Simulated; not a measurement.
## Cost against accuracy in the optics of MgH2O2 (model structure)

Settings are changed, step by step, from a base run on MgH2O2 (model structure). The cell was made here by substitution or stacking, whether or not such a phase is known.

Method: DFT, PBE, plane-wave PAW, default files, scalar-relativistic, independent-particle optical response without local fields.

### 1. The starting structure

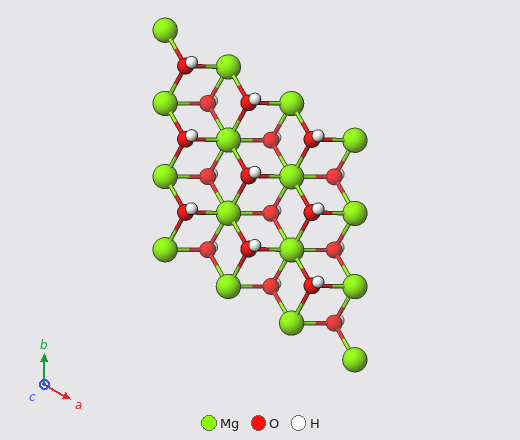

The cell as given, from above (magnesium green, oxygen red, hydrogen white). 3×3×1 cells are drawn. Some periodic images of atoms are drawn too.

The cell holds 5 atoms: 1 Mg, 2 O and 2 H. Cell: a = 3.393 Å, b = 3.395 Å, c = 31.925 Å, α = 90.0°, β = 90.0°, γ = 120.1°. All Mn replaced by Mg in a single layer of MnH2O2. Vacuum lies along c. The height across the vacuum is the one that the program set for its solve, not the one typed.

### 2. Relaxation

The structure was built or cut out here, so it is relaxed before any spectrum is computed.

This step: DFT, PBE, plane-wave PAW, default files, scalar-relativistic, relaxation.

The input, input.yaml:

```yaml
crystal:
  lattice:
    - [3.39315683, 0.0, 0.0]
    - [-1.70368151, 2.93707761, 0.0]
    - [0.0, 0.0, 20.04086868]
  atoms:
    - { symbol: Mg, position: [0.0, 0.0, 0.50009614] }
    - { symbol: O, position: [0.67354974, 0.3366134, 0.4463441] }
    - { symbol: O, position: [0.32186861, 0.67176714, 0.55531044] }
    - { symbol: H, position: [0.73522863, 0.40303933, 0.39863934] }
    - { symbol: H, position: [0.4177356, 0.76903388, 0.60136066] }
  periodic: [true, true, false]
kpoints:
  mp_grid: { grid: [9, 9, 1] }
scf:
  occupations: { method: fermi_dirac, width: 0.05 }
hamiltonian:
  xc: pbe
  pseudopotentials: { kind: paw }
output:
  forces: true
  stress: true
relax:
  f_tol: 0.02
  max_steps: 50
  cell: {}
```

On the command line:

```console
$ dft run input.yaml --threads 4 --pin off --max-ram 8192MiB --backend cpu --events-out ev --progress --plain --runs-dir out
```

Numbers of over 12 decimals in the logs are rounded to 6 here.

What it wrote:

```text
[...]
cell:  # Å, volume = 280.5016 Å³
    - [3.184760, 0.00442695, 0]
    - [-1.595215, 2.756594, 0]
    - [0, 0, 31.925423]
  atoms:
    - { symbol: Mg, position: [0.029580, 0.035970, 0.314090] }
    - { symbol: O, position: [0.696249, 0.369291, 0.281697] }
    - { symbol: O, position: [0.362916, 0.702652, 0.346483] }
    - { symbol: H, position: [0.696319, 0.369433, 0.251503] }
    - { symbol: H, position: [0.363318, 0.703108, 0.376677] }
[key lines of the parts left out:]
SCF converged after 5 iterations
Free energy (F): -3094.014749 eV
Fermi energy:    -2.848050 eV
P = ½ c Tr σ = 0.0012 N/m
```

It took 17 s on 4 threads of Intel Xeon Platinum 8488C (Sapphire Rapids), shared host; peak memory 0.69 GiB; 64 s of CPU time.

With the open boundary the program solves in a cell lengthened to 31.9 Å along the normal; volumes below are of that cell.

Step by step:

```tsv
step	energy less that of the first step (eV)	largest force component (eV/Å)	volume (Å³)
1	0.0000	0.6544	318.17
2	-0.2294	0.6533	306.20
3	-0.3395	0.9646	285.05
4	-0.3556	0.0144	282.16
5*	-0.3426	0.0096	282.16
6	-0.3442	0.0062	280.50
7*	-0.3431	0.0059	280.50
```

Relaxation steps marked * repeat the geometry before them on a plane-wave basis chosen anew for their cell, so energy and pressure can jump there.

```tsv
cell as run	before	after	change
a (Å)	3.393	3.185	-6.1 %
b (Å)	3.395	3.185	-6.2 %
γ (°)	120.12	119.98	-0.1 %
```

The atoms that moved most (Å, along periodic axes as changes of fractional coordinates times the final cell, across vacuum about the mean position):

```tsv
atom	dx	dy	dz	length
H5	-0.068	-0.182	-0.026	0.196
O3	0.081	0.085	-0.067	0.136
H4	-0.070	-0.093	0.040	0.123
Mg1	0.037	0.099	0.005	0.106
O2	0.020	0.090	0.048	0.104
```

The relaxed structure:

```xyz
5
Lattice="3.1848 0.0044 0.0000 -1.5952 2.7566 0.0000 0.0000 0.0000 31.9254" Properties=species:S:1:pos:R:3
Mg    0.0368    0.0993   10.0274
O     1.6283    1.0211    8.9933
O     0.0349    1.9385   11.0616
H     1.6283    1.0215    8.0293
H     0.0355    1.9398   12.0256
```

The relaxation ends with a largest force component of 0.0059 eV/Å.

### 3. Spectrum

With the density converged, the vertical transitions are summed over the zone.

This step: DFT, PBE, plane-wave PAW, default files, scalar-relativistic, independent-particle optical response without local fields.

The input, input.yaml:

```yaml
crystal:
  lattice:
    - [3.1847597538, 0.0044269453, 0.0]
    - [-1.5952148089, 2.7565940261, 0.0]
    - [0.0, 0.0, 31.9254227055]
  atoms:
    - { symbol: Mg, position: [0.0295796916, 0.0359700274, 0.3140895624] }
    - { symbol: O, position: [0.6962490222, 0.3692907941, 0.2816970233] }
    - { symbol: O, position: [0.3629163865, 0.7026517577, 0.346482746] }
    - { symbol: H, position: [0.6963193654, 0.3694333122, 0.2515031617] }
    - { symbol: H, position: [0.3633181144, 0.7031078586, 0.3766767787] }
  periodic: [true, true, false]
kpoints:
  mp_grid: { grid: [10, 10, 1] }
scf:
  occupations: { method: fixed }
hamiltonian:
  xc: pbe
  pseudopotentials: { kind: paw }
output:
  optics:
    e_range: [0, 20]
    de: 0.05
    sigma: 0.15
    nscf_kmesh: { grid: [14, 14, 1] }
    bands: { spectra_wanted_up_to: 20 }
```

What it wrote:

```text
[...]
Crystal: 5 atoms, lattice volume = 280.502 Å³
Basis set: ecut = 420 eV, 5543 PW (Γ)
Bands: 17, of which v1, the nominal top of the filled ones, is band 12 counted from 1 (11 counted from 0)
[...]
k-points: 52 of 100 (time reversal used)
[...]
SCF 1 converged in 10 iterations: F = -3094.014793 eV  dr2 = 2.75e-12
[...]
SCF converged after 10 iterations
Free energy (F): -3094.014793 eV
[...]
Fermi energy:    -4.572793 eV
[...]
(head of the table of spectra)
# eps_inf(xx yy zz) = 1.249225 1.249252 1.264757
# eps_inf_bands = all
# eps_inf_summed_bands(xx yy zz) = 1.235495 1.235526 1.253940
# eps_inf_completed(xx yy zz) = 1.249225 1.249252 1.264757
# k_sum = mesh_cells
# eps2_relative_error = 0.0010
# eps_inf_relative_error = 0.0052
# f_sum_n_eff(xx yy zz) = 10.374020 10.374067 11.691324 of n_electrons = 24.000000
# f_sum_n_eff_momentum_only(xx yy zz) = 9.547402 9.547737 10.987956
# n_bands = 92
# n_bands_set_by = photon_energy
# valid_up_to_ev = 26.677857
# evaluated_top_ev = 103.750000
# all_electron_strengths = true
# band_completion = completed
# lanczos_steps = 6
# wanted_up_to_ev = 20.000000
# change_inside_cells = 0.0002 (estimated)
```

Run time: 77 s. Hardware: 4 threads; peak memory 2.5 GiB.

Read-outs, printed or worked out from the files:

| Property | Result |
| --- | --- |
| static polarisability along x | 0.6332 Å |
| onset (0.5 % absorbance, or the direct gap if higher) | 3.364 eV |
| strongest absorbance peak | 12.29 eV |
| peak absorbance | 11.76 % |
| least direct gap on the mesh | 3.364 eV |
| bands summed | 92 |
| spectra valid up to | 26.68 eV |
| program's estimate of the k-sum error in Im epsilon | 0.1 % |
| electrons in the f-sum | 10.37 |

The absorbance of the free sheet, E ∥ x or y has structure finer than the step of the table below, so its rows give means over 1 eV, whole bins alone (the curve runs from 0 to 20 eV). Peaks (eV: height): 12.3: 11.8, 14.1: 8.42, 15.0: 6.24, 17.8: 7.82.

Absorbance of the free sheet, E ∥ x or y against photon energy; means over each step:

```tsv
photon energy (eV)	absorbance of the free sheet, E ∥ x or y (%)
2	0
3	0.143
4	0.739
5	0.652
6	0.790
7	1.17
8	1.64
9	2.26
10	3.48
11	4.47
12	8.92
13	8.37
14	6.52
15	5.74
16	5.28
17	4.34
18	6.98
19	5.39
```

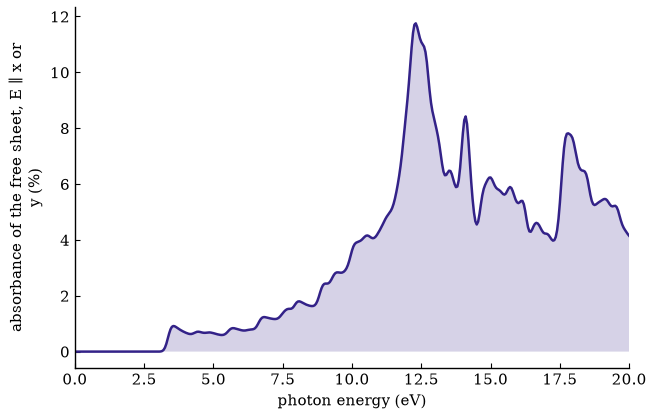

Absorbance of the free sheet, E ∥ x or y against photon energy.

### 4. Line width, 0.03 eV

Only the lines' width or shape changes, not the transitions.

input.yaml, as its differences from that of step 3:

```diff
@@ -23,3 +23,3 @@
     de: 0.05
-    sigma: 0.15
+    sigma: 0.03
     nscf_kmesh: { grid: [14, 14, 1] }
```

What it wrote:

```text
[...]
Crystal: 5 atoms, lattice volume = 280.502 Å³
Basis set: ecut = 420 eV, 5543 PW (Γ)
Bands: 17, of which v1, the nominal top of the filled ones, is band 12 counted from 1 (11 counted from 0)
[...]
k-points: 52 of 100 (time reversal used)
[...]
SCF 1 converged in 10 iterations: F = -3094.014793 eV  dr2 = 2.75e-12
[...]
SCF converged after 10 iterations
Free energy (F): -3094.014793 eV
[...]
Fermi energy:    -4.572793 eV
[...]
(head of the table of spectra)
# eps_inf(xx yy zz) = 1.249423 1.249447 1.264737
# eps_inf_bands = all
# eps_inf_summed_bands(xx yy zz) = 1.234853 1.234884 1.253547
# eps_inf_completed(xx yy zz) = 1.249423 1.249447 1.264737
# k_sum = mesh_cells
# eps2_relative_error = 0.0009
# eps_inf_relative_error = 0.0055
# f_sum_n_eff(xx yy zz) = 10.220196 10.220296 11.585512 of n_electrons = 24.000000
# f_sum_n_eff_momentum_only(xx yy zz) = 9.450869 9.449810 10.934795
# n_bands = 90
# n_bands_set_by = photon_energy
# valid_up_to_ev = 26.737927
# evaluated_top_ev = 102.400000
# all_electron_strengths = true
# band_completion = completed
# lanczos_steps = 6
# wanted_up_to_ev = 20.000000
# change_inside_cells = 0.0003 (estimated)
```

Run time: 82 s. Hardware: 4 threads; peak memory 2.4 GiB; 5.4 min of CPU time.

Numbers from this step:

```
static polarisability along x                         : 0.6337 Å
onset (0.5 % absorbance, or the direct gap if higher) : 3.365 eV
strongest absorbance peak                             : 12.24 eV
peak absorbance                                       : 12.65 %
bands summed                                          : 90
spectra valid up to                                   : 26.74 eV
program's estimate of the k-sum error in Im epsilon   : 0.09 %
electrons in the f-sum                                : 10.22
```

The static polarisability hardly moves (0.6332 to 0.6337 Å), the least direct gap stays at 3.36 eV, the onset stays at 3.36 eV and the strongest peak goes from 12.3 to 12.2 eV, at about the same cost.

### 5. Functional PBEsol

Another local or semilocal functional on the same cell shows how much of the result is the choice of functional.

This step: DFT, PBEsol, plane-wave PAW, default files, scalar-relativistic, independent-particle optical response without local fields.

input.yaml, as its differences from that of step 4:

```diff
@@ -17,3 +17,3 @@
 hamiltonian:
-  xc: pbe
+  xc: pbesol
   pseudopotentials: { kind: paw }
@@ -23,3 +23,3 @@
     de: 0.05
-    sigma: 0.03
+    sigma: 0.15
     nscf_kmesh: { grid: [14, 14, 1] }
```

What it wrote:

```text
[...]
Crystal: 5 atoms, lattice volume = 280.502 Å³
Basis set: ecut = 420 eV, 5543 PW (Γ)
Bands: 17, of which v1, the nominal top of the filled ones, is band 12 counted from 1 (11 counted from 0)
[...]
k-points: 52 of 100 (time reversal used)
[...]
SCF 1 converged in 10 iterations: F = -3068.617206 eV  dr2 = 4.10e-12
[...]
SCF converged after 10 iterations
Free energy (F): -3068.617206 eV
[...]
Fermi energy:    -4.555593 eV
[...]
(head of the table of spectra)
# eps_inf(xx yy zz) = 1.255743 1.255771 1.265607
# eps_inf_bands = all
# eps_inf_summed_bands(xx yy zz) = 1.242147 1.242178 1.254855
# eps_inf_completed(xx yy zz) = 1.255743 1.255771 1.265607
# k_sum = mesh_cells
# eps2_relative_error = 0.0009
# eps_inf_relative_error = 0.0052
# f_sum_n_eff(xx yy zz) = 10.416328 10.416267 11.715801 of n_electrons = 24.000000
# f_sum_n_eff_momentum_only(xx yy zz) = 9.615557 9.616370 11.022180
# n_bands = 92
# n_bands_set_by = photon_energy
# valid_up_to_ev = 26.665744
# evaluated_top_ev = 103.300000
# all_electron_strengths = true
# band_completion = completed
# lanczos_steps = 6
# wanted_up_to_ev = 20.000000
# change_inside_cells = 0.0002 (estimated)
```

Wall time 78 s (4 threads); peak memory 2.5 GiB; 5 min of CPU time.

Read-outs, printed or worked out from the files:

| Item | Value |
| --- | --- |
| static polarisability along x | 0.6497 Å |
| onset (0.5 % absorbance, or the direct gap if higher) | 3.417 eV |
| strongest absorbance peak | 12.12 eV |
| peak absorbance | 11.72 % |
| least direct gap on the mesh | 3.417 eV |
| bands summed | 92 |
| spectra valid up to | 26.67 eV |
| electrons in the f-sum | 10.42 |

The absorbance of the free sheet has structure finer than the step of the table below, so its rows give means over 1 eV, whole bins alone (the curve runs from 0 to 20 eV). Peaks (eV: height): base run 12.3: 11.8, 14.1: 8.42, 15.0: 6.24, 17.8: 7.82; functional PBEsol 12.1: 11.7, 14.0: 8.64, 14.9: 6.19, 17.6: 7.80.

The runs together. Absorbance of the free sheet against photon energy; means over each step:

```tsv
photon energy (eV)	base run (%)	functional PBEsol (%)
2	0	0
3	0.143	0.104
4	0.739	0.784
5	0.652	0.721
6	0.790	0.865
7	1.17	1.26
8	1.64	1.78
9	2.26	2.46
10	3.48	3.68
11	4.47	4.66
12	8.92	9.62
13	8.37	7.97
14	6.52	6.53
15	5.74	5.80
16	5.28	5.07
17	4.34	4.58
18	6.98	7.02
19	5.39	5.28
```

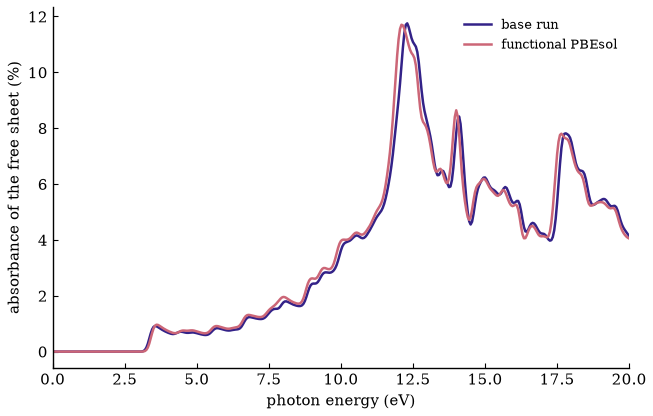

Absorbance of the free sheet, plotted against photon energy.

The static polarisability goes from 0.633 to 0.650 Å, the least direct gap goes from 3.36 to 3.42 eV, the onset goes from 3.36 to 3.42 eV and the strongest peak goes from 12.3 to 12.1 eV, at about the same cost.

### 6. One more variant

In this try the input is made faulty on purpose, to show what that does.

This step: DFT, PBE, plane-wave PAW, default files, scalar-relativistic, independent-particle optical response without local fields.

input.yaml, as its differences from that of step 5:

```diff
@@ -16,4 +16,5 @@
   occupations: { method: fixed }
+  max_iter: 60
 hamiltonian:
-  xc: pbesol
+  xc: pbe
   pseudopotentials: { kind: paw }
@@ -26 +27,3 @@
     bands: { spectra_wanted_up_to: 20 }
+basis:
+  ecutwfc: 90
```

What it wrote:

```text
Warning: basis.ecutwfc = 90 eV is below the records' recommended 420 eV, and the density's cutoff is lower with it unless basis.ecutrho_ratio is high enough to keep the records' density cutoff: compare with a run at a higher cutoff
Warning: basis.ecutrho_ratio 4 (ecutrho = 360 eV, dense FFT grid 10×10×100): the grid does not resolve the core-correction charge of O (measure 0.62 e/Å^2.5), Mg (0.09); warned from 0.08. The energy and each atom's force then go with where the atoms sit on the grid: [figures from the program's tests cut] If this deck is also warned that a cutoff or its ratio is below what is recommended, mend that before anything bel [...]
[...]
Crystal: 5 atoms, lattice volume = 280.502 Å³
Basis set: ecut = 90 eV, 583 PW (Γ)
Bands: 17, of which v1, the nominal top of the filled ones, is band 12 counted from 1 (11 counted from 0)
Symmetry: 1 space group operations
[...]
k-points: 52 of 100 (time reversal used)
[...]
SCF iter   1: F=—  HF=-2873.617752 eV  |F-HF|=—  |Δ(HF+E_count)|=         —  Δρ=3.06e-1  dr2=3.25e2  ethr=1.77e-3  ⟨swp⟩=3.8  Hψ=3876  notcnv=0  defer=107
[...]
SCF iter  13: F=-2756.629720 eV  HF=-2756.629720 eV  |F-HF|=6.50e-11  |Δ(HF+E_count)|=   4.39e-9  Δρ=2.92e-8  dr2=2.13e-12  ethr=1.00e-12  ⟨swp⟩=25.4  Hψ=11784  notcnv=0
SCF 1 converged in 13 iterations: F = -2756.629720 eV  dr2 = 2.13e-12
[...]
NSCF: frozen V_eff on 100 k-points
[...]
output.optics: what the bands over the 69 summed would add to eps1, eps2 and the energy-loss function is held between a lower and an upper bound (2 Lanczos steps). eps1, eps2 and their loss function (loss_summed_bands) are given on every row as the summed bands alone make them. Along an axis, on a row where the two bounds hold the loss function to about 1 % of the greater of itself and 0.5 % of |1/eps|, its cell (loss_completed) is given, with the completed eps1 and eps2 that it is formed of (a cell that is left empty reads nan in the table and null in the record). The two bounds hold it so along every axis on all 401 rows up to 20.000 eV. [rest of the remark cut]
SCF converged after 13 iterations
Free energy (F): -2756.629720 eV
[...]
Internal energy: -2756.629720 eV  (E = F + TS)
E sigma→0 (E₀):  -2756.629720 eV
Fermi energy:    -13.049878 eV
[...]
--- Band table (eV; the first three rows and the last of 52) ---
  k-point 0: bands = [... 8 lower, -15.2946, -15.2897, -14.1731, -14.1685, -11.4842, -7.9422, -5.5843, -5.4568, ... 1 higher]
  k-point 1: bands = [... 8 lower, -15.6355, -15.5484, -14.3540, -13.7061, -10.4722, -7.6075, -5.5084, -5.2213, ... 1 higher]
  k-point 2: bands = [... 8 lower, -15.9683, -15.8565, -15.1646, -13.3317, -8.9649, -6.7439, -5.1955, -4.3823, ... 1 higher]
  k-point 51: bands = [... 8 lower, -16.7599, -15.7664, -15.3620, -13.3712, -6.3312, -5.7782, -3.2321, -2.2613, ... 1 higher]
```

It took 13 s on 4 threads; peak memory 0.9 GiB; 50 s of CPU time.

Reading the cycles: dr2 is the Hartree energy of the density residual (eV), the measure of convergence; HF is the Harris–Foulkes estimate of the energy, which meets the free energy F at convergence.

The run finished. A setting was moved off its sound value on purpose, so it serves as a test and not as the result.

The fault put into the input: a cutoff far too low (basis = {"ecutwfc": 90}).

The cure is to go back to the base run's input.

The static polarisability goes from 0.633 to 0.989 Å, the least direct gap goes from 3.36 to 2.68 eV, the onset goes from 3.36 to 2.68 eV and the strongest peak, at 12.3 eV before, now lies at 14.7 eV, in 17 % of the base run's time.

The absorbance of the free sheet has structure finer than the step of the table below, so its rows give means over 2 eV, whole bins alone (the curve runs from 0 to 20 eV). Peaks (eV: height): sound run 12.3: 11.8, 14.1: 8.42, 15.0: 6.24, 17.8: 7.82; this run 7.2: 5.43, 10.0: 8.06, 13.2: 10.4, 14.8: 13.1.

The runs together. Table of absorbance of the free sheet by photon energy; means over each step:

```tsv
photon energy (eV)	sound run (%)	this run (%)
2	0	0.268
4	0.611	1.30
6	0.832	2.45
8	1.60	3.54
10	3.43	5.35
12	8.10	5.42
14	6.41	10.1
16	5.22	7.25
18	5.91	4.22
```

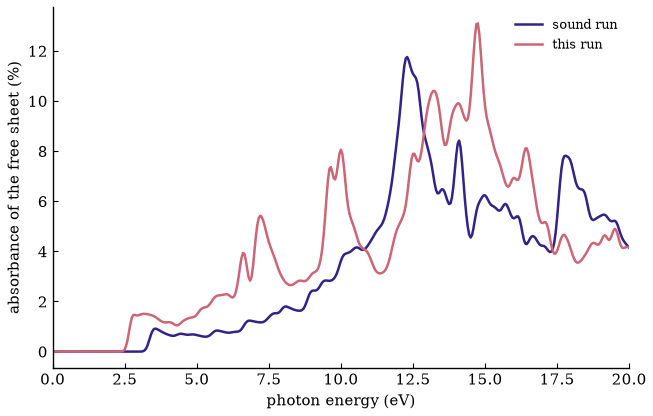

Absorbance of the free sheet against photon energy.

(Part 1 of 2 ends here.)

[Logs are printed without paths, hosts, clocks, repeated set-up lines and the standing remarks that a program may print on its own settings, such as how far it seeks lower states.]

[Hosts, paths, dates, database ids (printed as entryN), source tags and the programs' standing remarks are cut or masked in the printed files.]
